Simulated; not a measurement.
# MoBrF3: one candidate of a structure search, part 2 of 2

The task: take a trial cell of MoBrF3 to zero force and stress.

DFT PBE, scalar-relativistic, plane waves, PAW.

## 4. Relaxation on the finer mesh

The end of the coarse run is made exact in the group found at a tolerance of 0.06 Å and reduced to its primitive cell.

File input.yaml:

```yaml
crystal:
  lattice:
    - [4.2005269213, 0.0, 0.0]
    - [0.0, 4.2005269213, 0.0]
    - [0.0, 0.0, 4.2005269213]
  atoms:
    - { symbol: Mo, position: [0.0, 0.0, 0.0], spin: 1.75 }
    - { symbol: Br, position: [0.5, 0.5, 0.5], spin: -0.52 }
    - { symbol: F, position: [0.0, 0.0, 0.5] }
    - { symbol: F, position: [0.0, 0.5, 0.0] }
    - { symbol: F, position: [0.5, 0.0, 0.0] }
basis:
  ecutwfc: 420
kpoints:
  mp_grid: { grid: [10, 10, 10] }
hamiltonian:
  xc: pbe
scf:
  occupations: { method: gaussian, width: 0.1 }
output:
  forces: true
  stress: true
  eigenvalues: true
  populations: true
  write_density: true
  write_potential: true
  elf: true
  volumetric_format: npy
magnetization:
  spin_polarized: true
relax:
  adjacent_minimum: "off"
  f_tol: 0.01
  max_steps: 80
  cell: { stress_tol: 0.05 }
```

On the command line:

```sh
> dft run input.yaml --threads 1 --pin off --max-ram 2560MiB --backend cpu --events-out ev --progress --plain --runs-dir out
```

The log of the run, shortened:

```text
Warning: RAYON_NUM_THREADS=1 ignored (pool sized by the plan → 1); use --threads N
[...]
Pseudopotentials: kind: paw
Pseudopotential: Mo, paw, valence charge 14, recommended cutoff 420 eV (normal), Mo.paw
Pseudopotential: Br, paw, valence charge 7, recommended cutoff 420 eV (normal), Br.paw
Pseudopotential: F, paw, valence charge 7, recommended cutoff 420 eV (normal), F.paw
Functional definition: PBE
[...]
Crystal: 5 atoms, lattice volume = 74.116 Å³
Basis set: ecut = 420 eV, 1419 PW (Γ), exchange–correlation on 60×60×60 points (8 copies of the dense FFT grid, shifted against one another)
Bands: 28, of which v1, the nominal top of the filled ones, is band 21 counted from 1 (20 counted from 0)
Symmetry: 48 space group operations
Space group: Pm-3m (ITA 221), of the structure as read, at distance tolerance 4.2e-5 Å
Magnetic group: BNS 221.92 (UNI 1594), of the structure as read, at distance tolerance 4.2e-5 Å
[...]
  F+E_penalty+E_count = -10162.78620617 eV   max|allowed force component| = 1.281e-29 eV/Å   (the final SCF, on the basis selected at the relaxed cell)
  cell:  # Å, volume = 73.9828 Å³
    - [4.19801115311523, -4.012354050806741e-36, -8.024708101613482e-36]
    - [-4.012354050806741e-36, 4.19801115311523, 4.012354050806741e-36]
    - [-1.6049416203226965e-35, 4.012354050806741e-36, 4.19801115311523]
  atoms:
    - { symbol: Mo, position: [-2.761132387772857e-38, -1.34325359405166e-38, 5.970015973562935e-39] }
    - { symbol: Br, position: [0.5, 0.5, 0.5] }
    - { symbol: F, position: [-4.999888377858943e-38, 2.7611323877728593e-38, 0.5] }
    - { symbol: F, position: [-3.134258386120536e-38, 0.5, 2.238755990086109e-39] }
    - { symbol: F, position: [0.5, 2.7611323877728593e-38, 2.238755990086109e-39] }
--- Löwdin populations: 5 sites ---
  site symbol       q [e]    m [muB]
     0     Mo     12.3872     2.4024
     1     Br      7.2082    -0.5540
     2      F      7.4182     0.0324
     3      F      7.4182     0.0324
     4      F      7.4182     0.0324
  spilling = 0.003574 (of n_electrons = 42.000000)
```

Run time: 29 s. Hardware: 1 thread of Intel Xeon 6975P-C (Granite Rapids), shared host; peak memory 0.55 GiB.

Relaxation path:

| step | E - E(step 1) (eV/cell) | largest force component (eV/Å) | pressure (GPa) | volume (Å³) |
| --- | --- | --- | --- | --- |
| 1 | 0.0000 | 0.0000 | -0.19 | 74.12 |
| 2 | -0.0005 | 0.0000 | -0.01 | 73.98 |
| 3 | -0.0001 | 0.0000 | -0.02 | 73.98 |

Step 1 is the start. Step 3 repeats the geometry before it on a plane-wave basis chosen anew for that cell, so its energy need not be comparable with the rows above.

|  | before | after | change |
| --- | --- | --- | --- |
| a (Å) | 4.201 | 4.198 | -0.1 % |
| b (Å) | 4.201 | 4.198 | -0.1 % |
| c (Å) | 4.201 | 4.198 | -0.1 % |
| volume (Å³/atom) | 14.82 | 14.80 | -0.2 % |
| shortest distance (Å) | 2.100 | 2.099 | -0.1 % |
| space group (0.01 Å) | Pm-3m | Pm-3m | same |

Forces and stress were held to the start's 48 operations: a distortion of lower symmetry was not tested.

By site:

| atom | moment in the atom's sphere (μB) | Löwdin electrons |
| --- | --- | --- |
| Mo1 | 1.59 | 12.39 |
| Br2 | -0.47 | 7.21 |
| F3 | 0.03 | 7.42 |
| F4 | 0.03 | 7.42 |
| F5 | 0.03 | 7.42 |

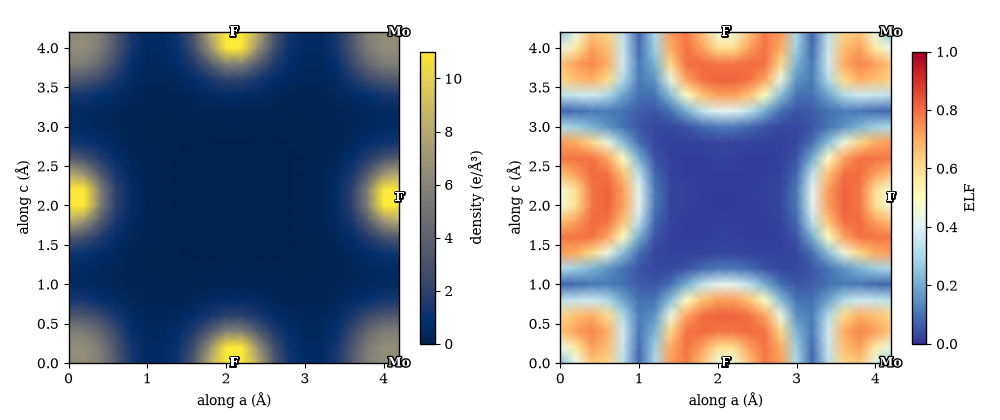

Density (left) and ELF (right) in a lattice plane of the grid's cell (edges 4.20 and 4.20 Å, at 0.000 of the third edge), which holds Mo and F. Only atoms in the plane are labelled; the density scale stops at 11.02 e/Å³. Both are smooth fields of the valence electrons: close to the nuclei they are not physical.

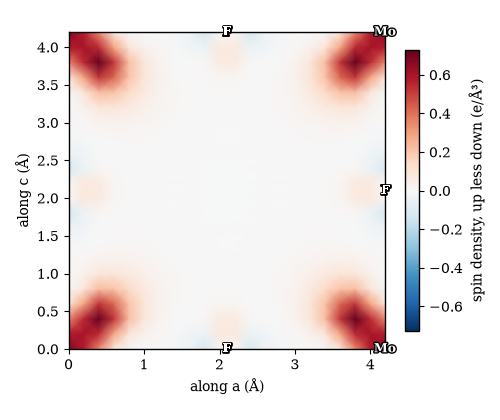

Spin density in a lattice plane of the grid's cell (edges 4.20 and 4.20 Å, at 0.000 of the third edge), which holds Mo and F.

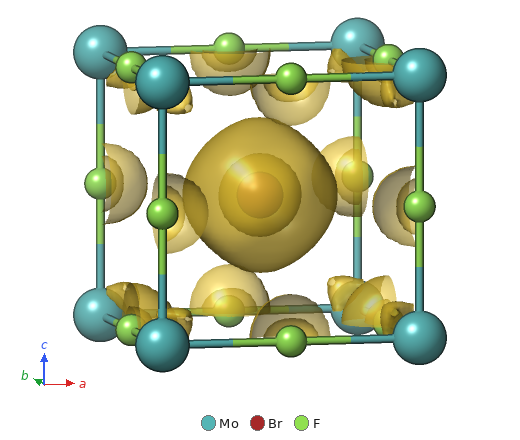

Surface of ELF = 0.76, drawn in one cell.

The highest ELF values outside the cores: 0.88 in the shell around Br, 0.9 Å from Br; 0.82 in the shell around F, 0.6 Å from F.

## 5. Summary of results

The summary covers parts 1 to 2. Changes of volume or cell count from the first structure of part 1.

| quantity | value |
| --- | --- |
| symmetry at the end (tolerance 0.05 Å) | space group Pm-3m (No. 221) |
| conventional cell | a = 4.198 Å, b = 4.198 Å, c = 4.198 Å, α = 90.00°, β = 90.00°, γ = 90.00° |
| volume | 14.80 Å³/atom |
| energy over the elements (uncorrected; H, N, O, F and Cl as molecules) | -1.36 eV/atom |
| gap on the mesh | none (metal) |
| total moment | 2.00 μB/cell |

The symmetry goes from space group P4/mmm (No. 123) to space group Pm-3m (No. 221), and the volume per atom shrinks by 8.9 % from the first guess. It lies below the elements, which doesn't yet make it stable: competing phases were not computed in this session. No finished test with a distortion of lower symmetry is shown, so the end may be a saddle point. Other magnetic orders were not searched.
